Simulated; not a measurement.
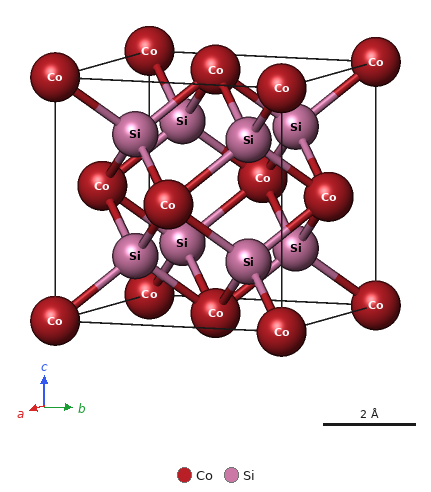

**Figure 1.** The structure (ball-and-stick view of the cell 4 times as large as that of the calculation, set on its symmetry axes, seen slightly off an axis).

## CoSi₂: single-point calculation

- system: CoSi₂ (Fm-3m, 3 atoms in the cell)
- method: DFT, PBE, plane waves, PAW, no spin polarisation

The structure derives from an entry of the Crystallography Open Database.

## The input
```yaml
crystal:
  lattice:
    - [0.0, 2.6824999877, 2.6824999877]
    - [2.6824999877, 0.0, 2.6824999877]
    - [2.6824999877, 2.6824999877, 0.0]
  atoms:
    - { symbol: Co, position: [0.0, 0.0, 0.0] }
    - { symbol: Si, position: [0.25, 0.25, 0.25] }
    - { symbol: Si, position: [0.75, 0.75, 0.75] }
basis:
  ecutwfc: 420
  ecutrho_ratio: 4
kpoints:
  mp_grid: { grid: [12, 12, 12] }
hamiltonian:
  xc: pbe
scf:
  occupations: { method: gaussian, width: 0.05 }
  n_extra_bands: 16
  mixing: { algorithm: broyden, beta: 0.1, ndim: 2 }
output:
  forces: true
  stress: true
```

Run on 4 threads of Intel Xeon @ 2.50GHz (Skylake/Cascade Lake), 189 GiB of memory available, shared host.

Command:
```bash
dft run input.yaml --threads 4 --pin off --max-ram 9216MiB --backend cpu --events-out ev --progress --plain --runs-dir out
```

## Log
```
scf.n_extra_bands = 16 over 13 filled bands (N_el = 25.0): the run solves 29 bands
Engine: dft, x86_64-unknown-linux-gnu
Pseudopotentials: kind: paw
Pseudopotential: Co, paw, valence charge 17, recommended cutoff 420 eV (normal), Co.paw
Pseudopotential: Si, paw, valence charge 4, recommended cutoff 420 eV (normal), Si.paw
Functional definition: PBE
  parameter kappa = 0.804
  parameter beta = 0.06672455060314922
  exchange = pbe_x(kappa = kappa, mu = beta*pi^2/3)
  correlation = pbe_c(beta = beta)
Crystal: 3 atoms, lattice volume = 38.606 Å³
Basis set: ecut = 420 eV, 749 PW (Γ), exchange–correlation on 54×54×54 points (8 copies of the dense FFT grid, shifted against one another)
Bands: 29, of which v1, the nominal top of the filled ones, is band 13 counted from 1 (12 counted from 0)
Symmetry: 48 space group operations
Space group: Fm-3m (ITA 225), of the structure as read, at distance tolerance 3.4e-5 Å
k-points: 72 of 1728
Non-local potential: Co, projectors of the file, l = 0: 3, l = 1: 2, l = 2: 3, l = 3: 1
Non-local potential: Si, projectors of the file, l = 0: 2, l = 1: 2, l = 2: 2
PAW form: soft (Blöchl's): semilocal exchange-correlation on the pseudo side does not see the compensation charge
PAW one-centre angular grid: Co, 590 points (default); XC on 64 Gauss nodes
PAW one-centre angular grid: Si, 110 points (default); XC on 64 Gauss nodes
Initial density: superposition of atomic densities (neutral atoms: chi_scale 0, normalization atom), corrected by the library's trained network
Initial wavefunctions: pseudopotential atomic-orbital guess
Functional: x = pbe(κ = 0.804, μ = 0.2195149727645171), c = pbe(β = 0.06672455060314922)
SCF iter   1: F=—  HF=-6399.177768 eV  |F-HF|=—  |Δ(HF+E_count)|=         —  Δρ=6.35e-3  dr2=1.56e-2  ethr=1.77e-3  ⟨swp⟩=5.3  Hψ=9624  notcnv=0  defer=274
preconditioner: auto → Kerker (q_TF=auto, 2.538 Å⁻¹)  [metal: Δε(μ)=0.019 eV  Ē_g=16.201 eV  σ=0.050 eV  W_gap=0.21  n_scr=14 (ndim 2)  ℏωp=24.6 eV  f_vac=0.002  D(μ)=1.20/eV (n_scr^D=14)]
SCF iter   2: F=—  HF=-6399.176932 eV  |F-HF|=—  |Δ(HF+E_count)|=   8.36e-4  Δρ=4.07e-3  dr2=7.46e-3  ethr=6.23e-5  ⟨swp⟩=1.0  Hψ=2664  notcnv=0  defer=541  κ⁻¹=1.0e0(r=1)
SCF iter   3: F=—  HF=-6399.176500 eV  |F-HF|=—  |Δ(HF+E_count)|=   4.32e-4  Δρ=2.68e-3  dr2=1.54e-3  ethr=2.99e-5  ⟨swp⟩=1.8  Hψ=1467  notcnv=0  defer=541  κ⁻¹=8.5e-5(r=2)
SCF iter   4: F=—  HF=-6399.177756 eV  |F-HF|=—  |Δ(HF+E_count)|=   1.26e-3  Δρ=6.74e-3  dr2=1.45e-2  ethr=6.14e-6  ⟨swp⟩=2.0  Hψ=2701  notcnv=0  defer=541  κ⁻¹=4.2e-3(r=2)
SCF iter   5: F=—  HF=-6399.176764 eV  |F-HF|=—  |Δ(HF+E_count)|=   9.92e-4  Δρ=6.39e-4  dr2=1.67e-4  ethr=6.14e-6  ⟨swp⟩=2.0  Hψ=2002  notcnv=0  defer=541  κ⁻¹=1.7e-2(r=2)
SCF iter   6: F=—  HF=-6399.176759 eV  |F-HF|=—  |Δ(HF+E_count)|=   4.39e-6  Δρ=5.66e-4  dr2=1.32e-4  ethr=6.69e-7  ⟨swp⟩=1.0  Hψ=1365  notcnv=0  defer=541  κ⁻¹=3.6e-5(r=2)
SCF iter   7: F=—  HF=-6399.176684 eV  |F-HF|=—  |Δ(HF+E_count)|=   7.56e-5  Δρ=4.56e-4  dr2=2.78e-5  ethr=5.28e-7  ⟨swp⟩=2.1  Hψ=1988  notcnv=0  defer=541  κ⁻¹=3.0e-3(r=2)
SCF iter   8: F=—  HF=-6399.176684 eV  |F-HF|=—  |Δ(HF+E_count)|=   2.51e-7  Δρ=3.68e-4  dr2=2.14e-5  ethr=1.11e-7  ⟨swp⟩=1.0  Hψ=1380  notcnv=0  defer=544  κ⁻¹=6.8e-3(r=2)
SCF iter   9: F=—  HF=-6399.176676 eV  |F-HF|=—  |Δ(HF+E_count)|=   8.34e-6  Δρ=3.00e-4  dr2=1.38e-5  ethr=8.56e-8  ⟨swp⟩=2.0  Hψ=1902  notcnv=0  defer=544  κ⁻¹=3.5e-1(r=2)
SCF iter  10: F=—  HF=-6399.176688 eV  |F-HF|=—  |Δ(HF+E_count)|=   1.22e-5  Δρ=2.31e-4  dr2=1.00e-5  ethr=5.51e-8  ⟨swp⟩=2.0  Hψ=1775  notcnv=0  defer=544  κ⁻¹=5.7e-2(r=2)
SCF iter  11: F=—  HF=-6399.176697 eV  |F-HF|=—  |Δ(HF+E_count)|=   8.85e-6  Δρ=8.44e-5  dr2=9.52e-7  ethr=4.02e-8  ⟨swp⟩=2.0  Hψ=2251  notcnv=0  defer=544  κ⁻¹=2.4e-1(r=2)
SCF iter  12: F=—  HF=-6399.176696 eV  |F-HF|=—  |Δ(HF+E_count)|=   6.14e-7  Δρ=8.82e-5  dr2=6.70e-7  ethr=3.81e-9  ⟨swp⟩=2.7  Hψ=1879  notcnv=0  defer=544  κ⁻¹=2.3e-2(r=2)
SCF iter  13: F=—  HF=-6399.176698 eV  |F-HF|=—  |Δ(HF+E_count)|=   1.54e-6  Δρ=7.38e-5  dr2=5.20e-7  ethr=2.68e-9  ⟨swp⟩=2.2  Hψ=2141  notcnv=0  defer=544  κ⁻¹=2.9e-1(r=2)
SCF iter  14: F=—  HF=-6399.176698 eV  |F-HF|=—  |Δ(HF+E_count)|=   5.07e-7  Δρ=6.00e-5  dr2=4.13e-7  ethr=2.08e-9  ⟨swp⟩=2.6  Hψ=2202  notcnv=0  defer=544  κ⁻¹=9.4e-2(r=2)
SCF iter  15: F=—  HF=-6399.176698 eV  |F-HF|=—  |Δ(HF+E_count)|=   1.14e-7  Δρ=3.82e-5  dr2=2.16e-7  ethr=1.65e-9  ⟨swp⟩=2.0  Hψ=1807  notcnv=0  defer=544  κ⁻¹=3.3e-1(r=2)
SCF iter  16: F=—  HF=-6399.176699 eV  |F-HF|=—  |Δ(HF+E_count)|=   3.73e-7  Δρ=1.98e-5  dr2=1.85e-7  ethr=8.65e-10  ⟨swp⟩=2.0  Hψ=2251  notcnv=0  defer=544  κ⁻¹=1.4e-1(r=2)
SCF iter  17: F=—  HF=-6399.176699 eV  |F-HF|=—  |Δ(HF+E_count)|=   1.03e-8  Δρ=1.91e-5  dr2=1.80e-7  ethr=7.40e-10  ⟨swp⟩=1.0  Hψ=1365  notcnv=0  defer=544  κ⁻¹=2.4e-3(r=2)
SCF iter  18: F=—  HF=-6399.176699 eV  |F-HF|=—  |Δ(HF+E_count)|=   1.16e-7  Δρ=1.85e-5  dr2=1.39e-7  ethr=7.22e-10  ⟨swp⟩=2.8  Hψ=2169  notcnv=0  defer=544  κ⁻¹=9.1e-3(r=2)
SCF iter  19: F=—  HF=-6399.176699 eV  |F-HF|=—  |Δ(HF+E_count)|=   2.57e-8  Δρ=1.81e-5  dr2=1.17e-7  ethr=5.54e-10  ⟨swp⟩=1.0  Hψ=1365  notcnv=0  defer=544  κ⁻¹=2.9e-2(r=2)
SCF iter  20: F=-6399.176698 eV  HF=-6399.176698 eV  |F-HF|=5.33e-8  |Δ(HF+E_count)|=   9.85e-8  Δρ=1.72e-5  dr2=2.68e-8  ethr=4.00e-10  ⟨swp⟩=4.0  Hψ=5014  notcnv=0
SCF 1 converged in 20 iterations: F = -6399.176698 eV  dr2 = 2.68e-8
  greatest PAW one-centre occupation: 1.000 electrons in one spin orbital (limit 2), on the Co atom at site 0 (counted from 0), in its partial waves of l = 0
```

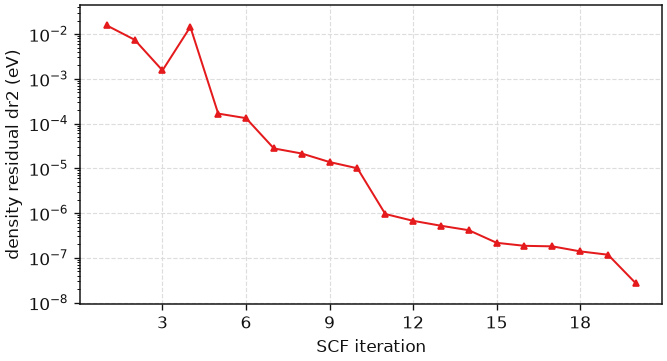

**Figure 2.** Convergence of the self-consistent field: density residual dr2 against the SCF iteration. The residual comes down, with one marked jump up, by a factor of about 9, at step 4.

```
SCF converged after 20 iterations
Stability not checked: this state was not tested for a lower state beside it, because the mixer in use, unlike msr1, does not test its closes by its own steps (another_mixer; see scf.mixing.algorithm and scf.lower_state_search)
Free energy (F): -6399.176698 eV
Harris-Foulkes:  -6399.176698 eV  (|F-HF|=5.33e-8)
Internal energy: -6399.175229 eV  (E = F + TS)
E sigma→0 (E₀):  -6399.175963 eV
Entropy (-TS):   -0.001470 eV (-0.490 meV/atom)
Fermi energy:    12.786249 eV
--- Per-component energies (eV) ---
  E_band       = -285.877297
  E_kinetic    = 547.120403
  E_local      = -4101.803396  (includes V_loc(G=0)·N_el)
  E_nonlocal   = 501.132000
  E_hartree    = 1784.283599
  E_xc         = -273.951982
  E_vxc        = -305.058812  (∫ρ·V_xc dr)
  E_paw        = -2541.358922  (= ΣΔE_a)
  E_vpaw       = -495.827453  (= ΣTr[D̂ρ^β])
  E_aug_tail   = 0.000165  (compensation charges beyond the density's cutoff)
  E_ewald      = -2314.597095
  E_smearing   = -0.001470  (= −TS)
  E_closure    = -0.000000  (closes the sum)
  Σ components = -6399.176698   (vs F -6399.176698, Δ=0.00e0)
--- Forces (eV/Å), atoms counted from 1 ---
  atom   1  Co    -0.00000000     0.00000000    -0.00000000
  atom   2  Si     0.00000000     0.00000000    -0.00000000
  atom   3  Si     0.00000000     0.00000000    -0.00000000
  max |Σ_I F_I| component: 5.55e-17 eV/Å
--- Stress (GPa, compression-positive) ---
       -0.532870       0.000000      -0.000000
        0.000000      -0.532870       0.000000
       -0.000000      -0.000000      -0.532870
  P = ⅓ Tr σ = -0.5329 GPa (-5.329 kbar)
```

## Key numbers

```json
{"quantity": "outcome", "value": "converged"}
{"quantity": "space group (tolerance 0.01 Å)", "value": "Fm-3m (225)"}
{"quantity": "electrons treated", "value": "25"}
{"quantity": "free energy", "value": "−6399.1767 eV"}
{"quantity": "Fermi energy", "value": "12.786 eV"}
{"quantity": "pressure", "value": "−0.53 GPa"}
{"quantity": "largest force (length of the vector)", "value": "under 0.001 eV/Å"}
{"quantity": "wall time", "value": "3.7 s (CPU time 11 s)"}
{"quantity": "peak memory", "value": "0.4 GiB"}
```

## Remarks

Settings chosen away from the usual ones: scf.n_extra_bands = 16, scf.mixing.algorithm = "broyden", scf.mixing.beta = 0.1, scf.mixing.ndim = 2. The run has no spin polarisation, so a magnetic state may lie lower.
